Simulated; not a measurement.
## PtS$_{2}$: single-point calculation

- system: PtS$_{2}$ (P-3m1, 3 atoms in the cell)
- method: DFT, PBE, plane waves, PAW, no spin polarisation

The structure derives from an entry of the Crystallography Open Database. Figures and captions count atoms from 1; the log counts them from 0 in places.

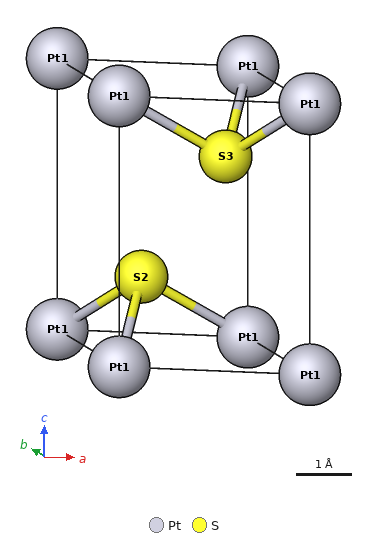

Fig. 1: The input geometry (ball-and-stick view of the cell of the calculation, seen slightly off an axis; atoms are numbered from 1 in the order of the input). Near neighbours in the crystal (not all of them lie inside the picture): Pt has 6 S at 2.40 Å; S has 3 Pt at 2.40 Å.

### Input file
```yaml
crystal:
  lattice:
    - [3.5431994758, 0.0, 0.0]
    - [-1.7715997379, 3.0685007567, 0.0]
    - [0.0, 0.0, 5.0388]
  atoms:
    - { symbol: Pt, position: [0.0, 0.0, 0.0] }
    - { symbol: S, position: [0.3333333333, 0.6666666667, 0.25] }
    - { symbol: S, position: [0.6666666667, 0.3333333333, 0.75] }
kpoints:
  mp_grid: { grid: [12, 12, 7] }
  band_path:
    path:
      - [0.0, 0.0, 0.0]
      - [0.5, 0.0, 0.0]
      - [0.3333333333, 0.3333333333, 0.0]
      - [0.0, 0.0, 0.0]
      - [0.0, 0.0, 0.5]
      - [0.5, 0.0, 0.5]
      - [0.3333333333, 0.3333333333, 0.5]
      - [0.0, 0.0, 0.5]
      - [0.5, 0.0, 0.5]
    npoints: 14
scf:
  occupations: { method: fermi_dirac, width: 0.08 }
hamiltonian:
  xc: pbe
  pseudopotentials: { kind: paw, source: dft }
output:
  forces: true
  stress: true
  eigenvalues: true
  efg: { contact_densities: true }
  populations: true
  write_density: true
  write_potential: true
  elf: true
  volumetric_format: npy
basis:
  xc_grid: 2
```

Machine: 1 thread of Arm Neoverse V1, 24 GiB of memory available, shared host.

Command:
```bash
dft run input.yaml --threads 1 --pin off --max-ram 3072MiB --backend cpu --events-out ev --progress --plain --runs-dir out
```

### Log
```
Pt: output.efg is read without spin–orbit coupling, which moves field gradients at and beside such atoms by some per cent and up to a factor of two; PAW files take it under magnetization.noncollinear and magnetization.spin_orbit
Engine: dft, aarch64-unknown-linux-gnu
Pseudopotentials: kind: paw
Pseudopotential: Pt, paw, valence charge 18, recommended cutoff 570 eV (normal), Pt.paw
Pseudopotential: S, paw, valence charge 6, recommended cutoff 510 eV (normal), S.paw
Functional definition: PBE
  parameter kappa = 0.804
  parameter beta = 0.06672455060314922
  exchange = pbe_x(kappa = kappa, mu = beta*pi^2/3)
  correlation = pbe_c(beta = beta)
Crystal: 3 atoms, lattice volume = 54.783 Å³
Basis set: ecut = 570 eV, 1651 PW (Γ), exchange–correlation on 64×64×90 points (8 copies of the dense FFT grid, shifted against one another)
Bands: 19, of which v1, the nominal top of the filled ones, is band 15 counted from 1 (14 counted from 0)
Symmetry: 12 space group operations
Space group: P-3m1 (ITA 164), of the structure as read, at distance tolerance 3.8e-5 Å
k-points: 112 of 1008
Non-local potential: Pt, projectors of the file, l = 0: 2, l = 1: 2, l = 2: 2, l = 3: 2
Non-local potential: S, projectors of the file, l = 0: 2, l = 1: 2, l = 2: 2
PAW form: soft (Blöchl's): semilocal exchange-correlation on the pseudo side does not see the compensation charge
PAW one-centre angular grid: Pt, 590 points (default); XC on 64 Gauss nodes
PAW one-centre angular grid: S, 110 points (default); XC on 64 Gauss nodes
Initial density: superposition of atomic densities (chi_scale 0.1, normalization cell, long waves kept (reshape's long-wave potential 0.02 eV rms))
Initial wavefunctions: pseudopotential atomic-orbital guess
Functional: x = pbe(κ = 0.804, μ = 0.2195149727645171), c = pbe(β = 0.06672455060314922)
SCF iter   1: F=—  HF=-14357.612631 eV  |F-HF|=—  |Δ(HF+E_count)|=         —  Δρ=7.90e-2  dr2=2.56e0  ethr=3.10e-3  ⟨swp⟩=6.6  Hψ=12019  notcnv=0
preconditioner: auto → Resta (q_TF=auto, 2.468 Å⁻¹)  ε∞=7.1  [insulator: Δε(μ)=0.949 eV  Ē_g=9.495 eV  σ=0.080 eV  W_gap=0.99  n_scr=20 (ndim 8)  ℏωp=23.5 eV  f_vac=0.002  D(μ)=0.00/eV (n_scr^D=0)  ε∞_Penn≈7.1]
SCF iter   2: F=—  HF=-14357.181367 eV  |F-HF|=—  |Δ(HF+E_count)|=   4.31e-1  Δρ=2.80e-2  dr2=2.59e-1  ethr=3.10e-3  ⟨swp⟩=3.2  Hψ=4848  notcnv=0
SCF iter   3: F=—  HF=-14357.147629 eV  |F-HF|=—  |Δ(HF+E_count)|=   3.37e-2  Δρ=1.66e-2  dr2=6.98e-2  ethr=8.63e-4  ⟨swp⟩=2.0  Hψ=2767  notcnv=0
SCF iter   4: F=—  HF=-14357.141397 eV  |F-HF|=—  |Δ(HF+E_count)|=   6.23e-3  Δρ=1.46e-3  dr2=1.14e-3  ethr=2.33e-4  ⟨swp⟩=2.6  Hψ=3165  notcnv=0
SCF iter   5: F=—  HF=-14357.142197 eV  |F-HF|=—  |Δ(HF+E_count)|=   8.00e-4  Δρ=5.05e-4  dr2=1.45e-4  ethr=3.80e-6  ⟨swp⟩=2.5  Hψ=3789  notcnv=0
SCF iter   6: F=—  HF=-14357.142372 eV  |F-HF|=—  |Δ(HF+E_count)|=   1.75e-4  Δρ=1.19e-4  dr2=1.19e-5  ethr=4.84e-7  ⟨swp⟩=2.0  Hψ=3357  notcnv=0
SCF iter   7: F=—  HF=-14357.142381 eV  |F-HF|=—  |Δ(HF+E_count)|=   9.10e-6  Δρ=2.66e-5  dr2=3.70e-7  ethr=3.98e-8  ⟨swp⟩=2.1  Hψ=3330  notcnv=0
SCF iter   8: F=-14357.142381 eV  HF=-14357.142381 eV  |F-HF|=4.45e-8  |Δ(HF+E_count)|=   1.20e-7  Δρ=8.28e-6  dr2=4.53e-8  ethr=3.33e-10  ⟨swp⟩=11.9  Hψ=18148  notcnv=0
SCF 1 converged in 8 iterations: F = -14357.142381 eV  dr2 = 4.53e-8
  greatest PAW one-centre occupation: 0.995 electrons in one spin orbital (limit 2), on the Pt atom at site 0 (counted from 0), in its partial waves of l = 0
```

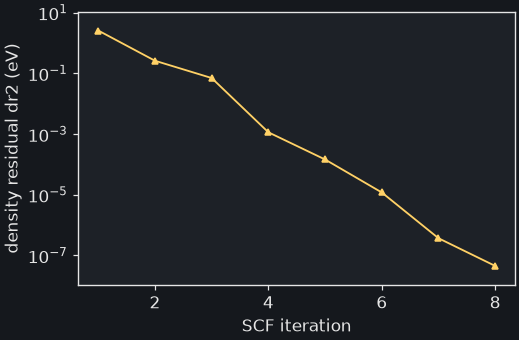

Fig. 2: Convergence of the self-consistent field: density residual dr2 against the SCF iteration. The residual falls at every step.

```
NSCF: frozen V_eff on 113 k-points
SCF converged after 8 iterations
Free energy (F): -14357.142381 eV
Harris-Foulkes:  -14357.142381 eV  (|F-HF|=4.45e-8)
Internal energy: -14357.141012 eV  (E = F + TS)
E sigma→0 (E₀):  -14357.141697 eV
Entropy (-TS):   -0.001369 eV (-0.456 meV/atom)
Fermi energy:    11.347270 eV
--- Per-component energies (eV) ---
  E_band       = -312.327672
  E_kinetic    = 971.813852
  E_local      = -3623.274720  (includes V_loc(G=0)·N_el)
  E_nonlocal   = 754.473762
  E_hartree    = 1165.871198
  E_xc         = -517.791106
  E_vxc        = -499.683102  (∫ρ·V_xc dr)
  E_paw        = -10607.578142  (= ΣΔE_a)
  E_vpaw       = -247.402122  (= ΣTr[D̂ρ^β])
  E_aug_tail   = 0.000123  (compensation charges beyond the density's cutoff)
  E_ewald      = -2500.655980
  E_smearing   = -0.001369  (= −TS)
  E_closure    = 0.000000  (closes the sum)
  Σ components = -14357.142381   (vs F -14357.142381, Δ=0.00e0)
--- Forces (eV/Å), atoms counted from 1 ---
  atom   1  Pt    -0.00000000     0.00000000     0.00000000
  atom   2  S     -0.00000000    -0.00000000    -0.32119810
  atom   3  S      0.00000000     0.00000000     0.32119810
  max |Σ_I F_I| component: 1.39e-17 eV/Å
--- Stress (GPa, compression-positive) ---
        3.382490      -0.000000      -0.000000
       -0.000000       3.382490      -0.000000
       -0.000000      -0.000000       0.534493
  P = ⅓ Tr σ = 2.4332 GPa (24.332 kbar)
--- PAW observables at the nuclei: V_zz in 10²¹ V/m², potentials from the cell's mean, atoms counted from 1 ---
  atom   1  Pt V_zz =    +9.773819   η = 0.0000   by run symmetry: allowed
            electrostatic potential = -16197.185424 V   contact ρ = 14400302.924654 e/Å³
  atom   2  S  V_zz =    -4.409404   η = 0.0000   by run symmetry: allowed
            electrostatic potential = -1637.093117 V   contact ρ = 19869.250737 e/Å³
  atom   3  S  V_zz =    -4.409404   η = 0.0000   by run symmetry: allowed
            electrostatic potential = -1637.093117 V   contact ρ = 19869.250737 e/Å³
--- Band table (eV; the first three rows and the last of 112) ---
  k-point 0: bands = ["-88.3603", "-42.4958", "-42.4958", "-42.4456", "-4.1278", "-1.2950", "4.0804", "4.6920", "4.6920", "7.3396", "7.3396", "8.9137", "10.0143", "10.0143", "11.1503", "12.9226", "12.9226", "15.6325", "16.3840"]
  k-point 1: bands = ["-88.3603", "-42.4958", "-42.4958", "-42.4457", "-4.0594", "-1.4688", "4.3338", "4.6983", "4.6983", "7.3343", "7.3343", "8.8642", "9.9488", "9.9488", "10.8515", "13.0468", "13.0468", "15.7634", "16.7430"]
  k-point 2: bands = ["-88.3603", "-42.4958", "-42.4958", "-42.4457", "-3.8759", "-1.8648", "4.7126", "4.7126", "4.9440", "7.3229", "7.3229", "8.6666", "9.8123", "9.8123", "10.2754", "13.3272", "13.3272", "16.1435", "17.4749"]
  k-point 111: bands = ["-88.3598", "-42.5113", "-42.5113", "-42.4425", "-1.9883", "-1.9883", "4.8390", "4.8390", "5.0257", "6.7733", "6.7733", "7.2457", "7.7840", "9.1275", "9.1275", "13.1023", "13.1023", "17.8263", "18.8847"]
--- Löwdin populations: 3 sites ---
  site symbol       q [e]
     0     Pt     17.3407
     1      S      6.2217
     2      S      6.2217
  spilling = 0.007193 (of n_electrons = 30.000000)
```

### File populations.tsv
```
# site	symbol	l	j	q
# orbitals = lowdin
# n_electrons = 30.000000
# spilling = 0.007193
0	Pt	0_5S	-	1.984475
0	Pt	0_6S	-	0.761458
0	Pt	1_5P	-	5.998640
0	Pt	2_5D	-	8.596168
1	S	0_3S	-	1.855851
1	S	1_3P	-	4.365881
2	S	0_3S	-	1.855851
2	S	1_3P	-	4.365881
```

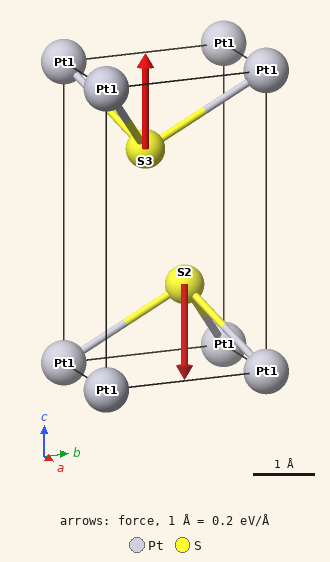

Fig. 3: Forces on the atoms as red arrows (ball-and-stick view of the cell of the calculation, seen slightly off an axis; atoms are numbered from 1 in the order of the input). The largest act on S2, S3 (0.32 eV/Å). The geometry is not a stationary point of this energy.

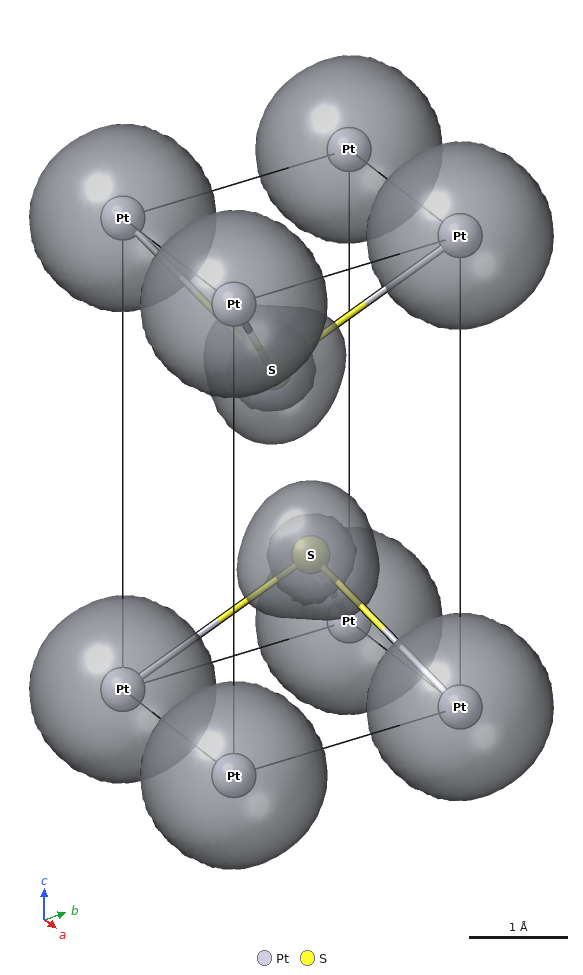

Fig. 4: Isosurface of the valence charge density (pseudo) at 1 e/Å³ (grey), seen slightly off an axis. Sticks mark near contacts. The outline is the cell set on symmetry axes. At this value the density breaks into separate islands; it holds about 55 % of the electrons treated as valence (semicore included). It is pinched off along the Pt–S (2.40 Å) contacts. On the grid the lowest density along these lines, outside the cores, is 0.65 e/Å³ (Pt–S, 2.40 Å). The fields are those of the smooth PAW valence density.

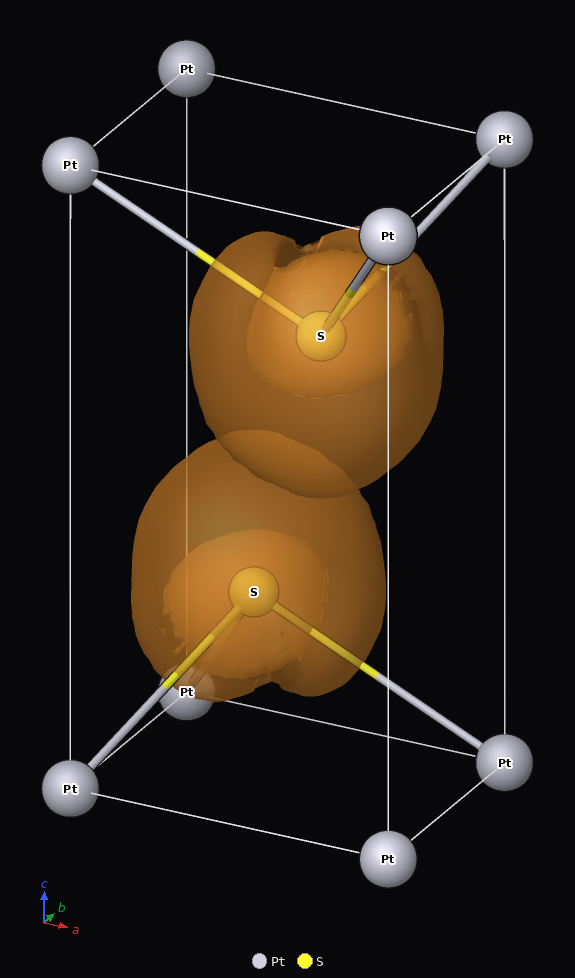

Fig. 5: Isosurface of the ELF at 0.75 (orange), seen slightly off an axis. Only the valence region is drawn (cores and ρ < 0.01 e/Å³ removed). Sticks mark near contacts. The outline is the cell set on symmetry axes. Along the contacts the grid gives the following. Pt–S (2.40 Å): the ELF is about 0.50 at the midpoint.

### Key numbers

```json
{"quantity": "outcome", "value": "converged"}
{"quantity": "space group (tolerance 0.01 Å)", "value": "P-3m1 (164)"}
{"quantity": "electrons treated", "value": "30"}
{"quantity": "free energy", "value": "−14357.1424 eV"}
{"quantity": "Fermi energy", "value": "11.347 eV"}
{"quantity": "pressure", "value": "2.43 GPa"}
{"quantity": "largest force (length of the vector)", "value": "0.321 eV/Å"}
{"quantity": "wall time", "value": "19 s"}
{"quantity": "peak memory", "value": "0.44 GiB"}
```

### Notes

Settings chosen away from the usual ones: basis.xc_grid = 2, hamiltonian.pseudopotentials = {"kind": "paw", "source": "dft"}. Warnings of the run: the field gradients leave out spin–orbit coupling. Spin–orbit coupling is left out, which matters for Pt.
